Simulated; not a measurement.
Geometry relaxation, with input and output: PbH₂

- system: PbH₂ (P6₃/mmc, 6 atoms in the cell)
- method: DFT PBE, scalar-relativistic, plane waves, PAW, no spin polarisation

The structure derives from an entry of the Crystallography Open Database. It belongs to a series of runs on one base structure; here: 4 H put on empty site 2 of 1 host cells, relaxed. Figures and captions count atoms from 1; the log counts them from 0 in places.

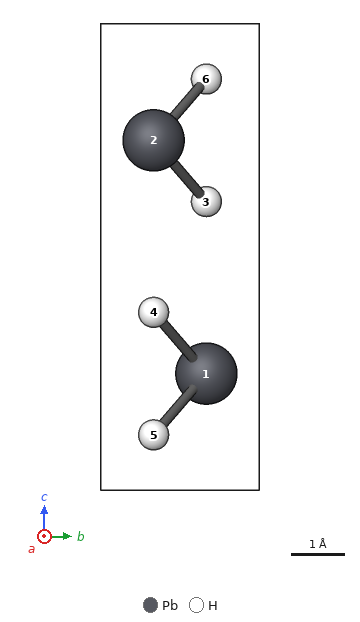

*The starting structure (ball-and-stick view of the cell of the calculation, along the a axis; atoms are numbered from 1 in the order of the input). An atom can appear more than once, as a periodic image.*

Summary

```tsv
quantity	value
outcome	converged
space group (tolerance 0.01 Å)	P6₃/mmc (194)
electrons treated	32
free energy	−23872.7409 eV
Fermi energy	6.052 eV
gap on the k-point mesh	none (metallic)
pressure	0.00 GPa
final volume	95.05 Å³
largest force (length of the vector) at the end	0.001 eV/Å
final cell	a = 3.503 Å, b = 3.503 Å, c = 8.944 Å, α = 90.00°, β = 90.00°, γ = 120.00°
hardware	2 threads of INTEL XEON PLATINUM @ 2.10GHz (Emerald Rapids), 24 GiB of memory available, shared host
wall time	4.4 s (CPU time 8.3 s)
peak memory	0.49 GiB
```

Spin–orbit coupling is left out, which matters for Pb.

Input file
```yaml
crystal:
  lattice:
    - [3.5029956365, 0.0, 0.0]
    - [-1.7514978183, 3.0336832106, 0.0]
    - [0.0, 0.0, 8.9444087004]
  atoms:
    - { symbol: Pb, position: [0.3333333333, 0.6666666667, 0.25] }
    - { symbol: Pb, position: [0.6666666667, 0.3333333333, 0.75] }
    - { symbol: H, position: [0.3333333333, 0.6666666667, 0.6186973163] }
    - { symbol: H, position: [0.6666666667, 0.3333333333, 0.3813026837] }
    - { symbol: H, position: [0.6666666667, 0.3333333333, 0.1186973163] }
    - { symbol: H, position: [0.3333333333, 0.6666666667, 0.8813026837] }
basis:
  ecutwfc: 420
kpoints:
  mp_grid: { grid: [12, 12, 4] }
hamiltonian:
  xc: pbe
scf:
  occupations: { method: gaussian, width: 0.1 }
output:
  forces: true
  stress: true
  eigenvalues: true
relax:
  adjacent_minimum: "off"
  f_tol: 0.025
  max_steps: 70
  cell: { stress_tol: 0.12 }
```

Run as:
```bash
dft run input.yaml --threads 2 --pin off --max-ram 5120MiB --backend cpu --events-out ev --progress --plain --runs-dir out
```

Output
```
Engine: dft, x86_64-unknown-linux-gnu
Pseudopotentials: kind: paw
Pseudopotential: Pb, paw, valence charge 14, recommended cutoff 420 eV (normal), Pb.paw
Pseudopotential: H, paw, valence charge 1, recommended cutoff 420 eV (normal), H.paw
Functional definition: PBE
  parameter kappa = 0.804
  parameter beta = 0.06672455060314922
  exchange = pbe_x(kappa = kappa, mu = beta*pi^2/3)
  correlation = pbe_c(beta = beta)
Crystal: 6 atoms, lattice volume = 95.052 Å³
Basis set: ecut = 420 eV, 1847 PW (Γ), exchange–correlation on 48×48×120 points (8 copies of the dense FFT grid, shifted against one another)
Bands: 22, of which v1, the nominal top of the filled ones, is band 16 counted from 1 (15 counted from 0)
Symmetry: 24 space group operations
Space group: P63/mmc (ITA 194), of the structure as read, at distance tolerance 4.6e-5 Å
k-points: 57 of 576
Non-local potential: Pb, projectors of the file, l = 0: 2, l = 1: 2, l = 2: 2, l = 3: 2
Non-local potential: H, projectors of the file, l = 0: 2, l = 1: 1
PAW form: soft (Blöchl's): semilocal exchange-correlation on the pseudo side does not see the compensation charge
PAW one-centre angular grid: Pb, 590 points (default); XC on 64 Gauss nodes
PAW one-centre angular grid: H, 110 points (default); XC on 64 Gauss nodes
Initial density: superposition of atomic densities (neutral atoms: chi_scale 0, normalization atom), corrected by the library's trained network
Initial wavefunctions: pseudopotential atomic-orbital guess
Functional: x = pbe(κ = 0.804, μ = 0.2195149727645171), c = pbe(β = 0.06672455060314922)
SCF iter   1: F=—  HF=-23872.745277 eV  |F-HF|=—  |Δ(HF+E_count)|=         —  Δρ=3.30e-3  dr2=1.11e-2  ethr=1.77e-3  ⟨swp⟩=6.5  Hψ=6268  notcnv=0
preconditioner: auto → LDOS  [metal: Δε(μ)=0.050 eV  Ē_g=16.013 eV  σ=0.100 eV  W_gap=0.26  n_scr=24 (ndim 8)  ℏωp=21.5 eV  f_vac=0.033  D(μ)=0.53/eV (n_scr^D=2)  β→1.0]
SCF iter   2: F=—  HF=-23872.741775 eV  |F-HF|=—  |Δ(HF+E_count)|=   3.50e-3  Δρ=1.58e-3  dr2=2.66e-3  ethr=3.48e-5  ⟨swp⟩=2.1  Hψ=2268  notcnv=0  defer=37
SCF iter   3: F=—  HF=-23872.740883 eV  |F-HF|=—  |Δ(HF+E_count)|=   8.92e-4  Δρ=2.06e-4  dr2=4.47e-5  ethr=8.31e-6  ⟨swp⟩=2.9  Hψ=2049  notcnv=0  defer=37
SCF iter   4: F=—  HF=-23872.740882 eV  |F-HF|=—  |Δ(HF+E_count)|=   1.15e-6  Δρ=6.57e-5  dr2=2.76e-6  ethr=1.40e-7  ⟨swp⟩=2.0  Hψ=2087  notcnv=0  defer=37
iter 5 did not close the SCF: its close was put off for the readings that it lacked (scf_convergence_deferred on its scf_iter line)
SCF iter   5: F=-23872.740884 eV  HF=-23872.740884 eV  |F-HF|=1.03e-7  |Δ(HF+E_count)|=   1.91e-6  Δρ=1.06e-5  dr2=6.99e-8  ethr=8.62e-9  ⟨swp⟩=2.0  Hψ=2090  notcnv=0  defer=37
SCF iter   6: F=-23872.740884 eV  HF=-23872.740884 eV  |F-HF|=1.34e-9  |Δ(HF+E_count)|=   1.28e-7  Δρ=1.18e-6  dr2=1.18e-9  ethr=2.18e-10  ⟨swp⟩=6.9  Hψ=6147  notcnv=0
SCF 1 converged in 6 iterations: F = -23872.740884 eV  dr2 = 1.18e-9
  greatest PAW one-centre occupation: 0.981 electrons in one spin orbital (limit 2), on the Pb atom at site 1 (counted from 0), in its partial waves of l = 2
relax step   1: F+E_penalty+E_count = -23872.74088409 eV  Δ(F+E_penalty+E_count) = +0.000e0 eV  max|allowed force component| = 1.120e-3 eV/Å  Δτ_max = 0.0000 Å  P = +0.005 GPa  Ω = 95.052 Å³  (6 SCF iters, dr2 threshold 1.00e-7 eV, accepted)
Initial density: handed on by an earlier stage of this run
Initial wavefunctions: pseudopotential atomic-orbital guess (no wavefunctions were taken with the density)
iter 1 solved again at ethr=2.44e-7 eV; its pass at ethr=3.10e-3 eV (dr2=7.79e-5 eV) is discarded
SCF iter   1: F=—  HF=-23872.740893 eV  |F-HF|=—  |Δ(HF+E_count)|=         —  Δρ=1.23e-6  dr2=1.13e-9  ethr=2.44e-7  ⟨swp⟩=3.6  Hψ=10028  notcnv=0
eigensolver tolerance schedule: the retry pair's looser diagonalisation over-reported the residual by 69003.64 of it (diagonalisation noise at an unbounded share of the residual, at the tolerance the schedule requests for it); recorded, not acted on — ethr = c·dr2/N_el stays at c = 1.0e-1
preconditioner: auto → LDOS  [metal: Δε(μ)=0.055 eV  Ē_g=16.051 eV  σ=0.100 eV  W_gap=0.29  n_scr=24 (ndim 8)  ℏωp=21.5 eV  f_vac=0.035  D(μ)=0.51/eV (n_scr^D=2)  β→1.0]
SCF iter   2: F=—  HF=-23872.740884 eV  |F-HF|=—  |Δ(HF+E_count)|=   9.39e-6  Δρ=6.32e-7  dr2=2.87e-10  ethr=1.08e-12  ⟨swp⟩=5.2  Hψ=7242  notcnv=0
SCF iter   3: F=-23872.740884 eV  HF=-23872.740884 eV  |F-HF|=0.00e0  |Δ(HF+E_count)|=  4.00e-11  Δρ=2.23e-7  dr2=3.47e-11  ethr=1.00e-12  ⟨swp⟩=2.8  Hψ=4461  notcnv=0
SCF 2 converged in 3 iterations: F = -23872.740884 eV  dr2 = 3.47e-11
relax step   2: F+E_penalty+E_count = -23872.74088409 eV  Δ(F+E_penalty+E_count) = -3.529e-10 eV  max|allowed force component| = 1.123e-3 eV/Å  Δτ_max = 0.0000 Å  P = +0.005 GPa  Ω = 95.052 Å³  stress off target by 2.08e-2 GPa  SCF on the basis re-selected at this cell (its energy is not comparable with the rows above)  (3 SCF iters)
basis re-selected at this cell: Δ(F+E_penalty+E_count) = -3.529e-10 eV, ΔP = -0.000 GPa vs the last step (what re-selecting the basis moved, of the pressure what is left beyond the Pulay correction that the steps carried, after the strain that the cell walked since its last selection, with what the two solves' SCF thresholds leave and, on support functions, any second-order correction that the steps lacked; it is no measure of the basis error at this ecutwfc). This SCF's stress stands 2.08e-2 GPa from its target on what of the cell is left free (relax.cell.stress_tol is 1.20e-1 GPa) and its largest allowed force component is 1.12e-3 eV/Å (relax.f_tol is 2.50e-2 eV/Å): within both
SCF converged after 3 iterations
Free energy (F): -23872.740884 eV
Harris-Foulkes:  -23872.740884 eV  (|F-HF|=0.00e0)
Internal energy: -23872.738328 eV  (E = F + TS)
E sigma→0 (E₀):  -23872.739606 eV
Entropy (-TS):   -0.002556 eV (-0.426 meV/atom)
Fermi energy:    6.052172 eV
--- Per-component energies (eV) ---
  E_band       = -200.338205
  E_kinetic    = 626.224212
  E_local      = -2705.274371  (includes V_loc(G=0)·N_el)
  E_nonlocal   = 705.379846
  E_hartree    = 1075.804819
  E_xc         = -475.148126
  E_vxc        = -308.223872  (∫ρ·V_xc dr)
  E_paw        = -20812.157376  (= ΣΔE_a)
  E_vpaw       = -670.049753  (= ΣTr[D̂ρ^β])
  E_aug_tail   = -0.004183  (compensation charges beyond the density's cutoff)
  E_ewald      = -2287.563150
  E_smearing   = -0.002556  (= −TS)
  E_closure    = -0.000000  (closes the sum)
  Σ components = -23872.740884   (vs F -23872.740884, Δ=0.00e0)
--- Forces (eV/Å), atoms counted from 1 ---
  atom   1  Pb    -0.00000000    -0.00000000     0.00000000
  atom   2  Pb     0.00000000     0.00000000    -0.00000000
  atom   3  H     -0.00000000     0.00000000    -0.00112311
  atom   4  H     -0.00000000    -0.00000000     0.00112311
  atom   5  H     -0.00000000    -0.00000000    -0.00112311
  atom   6  H     -0.00000000     0.00000000     0.00112311
  max |Σ_I F_I| component: 3.69e-17 eV/Å
--- Stress (GPa, compression-positive) ---
       -0.003235       0.000000      -0.000000
        0.000000      -0.003235      -0.000000
       -0.000000      -0.000000       0.020780
  P = ⅓ Tr σ = 0.0048 GPa (0.048 kbar)
--- Band table (eV; the first three rows and the last of 57) ---
  k-point 0: bands = ["-10.9344", "-10.9298", "-10.9097", "-10.9097", "-10.9095", "-10.9095", "-10.7328", "-10.7328", "-10.7307", "-10.7307", "-5.0424", "-4.6159", "0.7629", "2.9648", "6.6995", "8.2052", "11.8852", "12.5514", "12.5514", "12.6354", "12.8352", "12.8352"]
  k-point 1: bands = ["-10.9337", "-10.9305", "-10.9097", "-10.9097", "-10.9096", "-10.9096", "-10.7325", "-10.7325", "-10.7310", "-10.7310", "-4.9877", "-4.6877", "1.0194", "2.5240", "7.1015", "8.1048", "12.0863", "12.5903", "12.5903", "12.7907", "12.7907", "12.8526"]
  k-point 2: bands = ["-10.9321", "-10.9321", "-10.9096", "-10.9096", "-10.9096", "-10.9096", "-10.7317", "-10.7317", "-10.7317", "-10.7317", "-4.8462", "-4.8462", "1.6948", "1.6948", "7.7400", "7.7400", "12.6877", "12.6877", "12.6877", "12.6877", "12.7933", "12.7933"]
  k-point 56: bands = ["-10.8552", "-10.8552", "-10.8355", "-10.8355", "-10.8221", "-10.8221", "-10.7939", "-10.7939", "-10.7453", "-10.7453", "-0.8005", "-0.8005", "1.2221", "1.2221", "4.7726", "4.7726", "4.9035", "4.9035", "7.9524", "7.9524", "11.9732", "11.9732"]
--- Relaxed structure (1 steps of the walk, 1 accepted, 1 SCFs on fresh bases) ---
  F+E_penalty+E_count = -23872.74088409 eV   max|allowed force component| = 1.123e-3 eV/Å   (the final SCF, on the basis selected at the relaxed cell)
  cell:  # Å, volume = 95.0520 Å³
    - [3.502995636525958, 2.8867641834240623e-11, 0.0]
    - [-1.751497818287979, 3.033683210563086, 0.0]
    - [0.0, 0.0, 8.9444087004]
  atoms:
    - { symbol: Pb, position: [0.3333333333333333, 0.6666666666666664, 0.25] }
    - { symbol: Pb, position: [0.6666666666666665, 0.3333333333333332, 0.75] }
    - { symbol: H, position: [0.3333333333333333, 0.6666666666666664, 0.6186973163] }
    - { symbol: H, position: [0.6666666666666665, 0.3333333333333332, 0.38130268370000003] }
    - { symbol: H, position: [0.6666666666666665, 0.3333333333333332, 0.11869731630000001] }
    - { symbol: H, position: [0.3333333333333333, 0.6666666666666664, 0.8813026837] }
```

Trajectory as extended XYZ (Å, eV, eV/Å), 2 frames, from step=1 to step=2
```
6
Lattice="3.5030 0.0000 0.0000 -1.7515 3.0337 0.0000 0.0000 0.0000 8.9444" Properties=species:S:1:pos:R:3:forces:R:3 step=1 energy=-23872.74088 pressure_GPa=0.00
Pb    0.0000    2.0225    2.2361    0.0000   0.0000   0.0000
Pb    1.7515    1.0112    6.7083    0.0000   0.0000   0.0000
H     0.0000    2.0225    5.5339    0.0000   0.0000  -0.0011
H     1.7515    1.0112    3.4105    0.0000   0.0000   0.0011
H     1.7515    1.0112    1.0617    0.0000   0.0000  -0.0011
H     0.0000    2.0225    7.8827    0.0000   0.0000   0.0011
6
Lattice="3.5030 0.0000 0.0000 -1.7515 3.0337 0.0000 0.0000 0.0000 8.9444" Properties=species:S:1:pos:R:3:forces:R:3 step=2 energy=-23872.74088 pressure_GPa=0.00
Pb    0.0000    2.0225    2.2361    0.0000   0.0000   0.0000
Pb    1.7515    1.0112    6.7083    0.0000   0.0000   0.0000
H     0.0000    2.0225    5.5339    0.0000   0.0000  -0.0011
H     1.7515    1.0112    3.4105    0.0000   0.0000   0.0011
H     1.7515    1.0112    1.0617    0.0000   0.0000  -0.0011
H     0.0000    2.0225    7.8827    0.0000   0.0000   0.0011
```

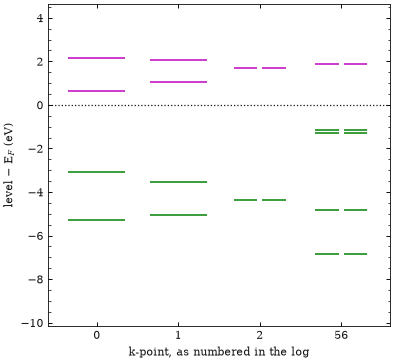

*Kohn–Sham levels near the Fermi level (dotted) at the few k-points that the log prints; levels within 0.02 eV of each other stand side by side.*

The system is metallic on the full mesh.
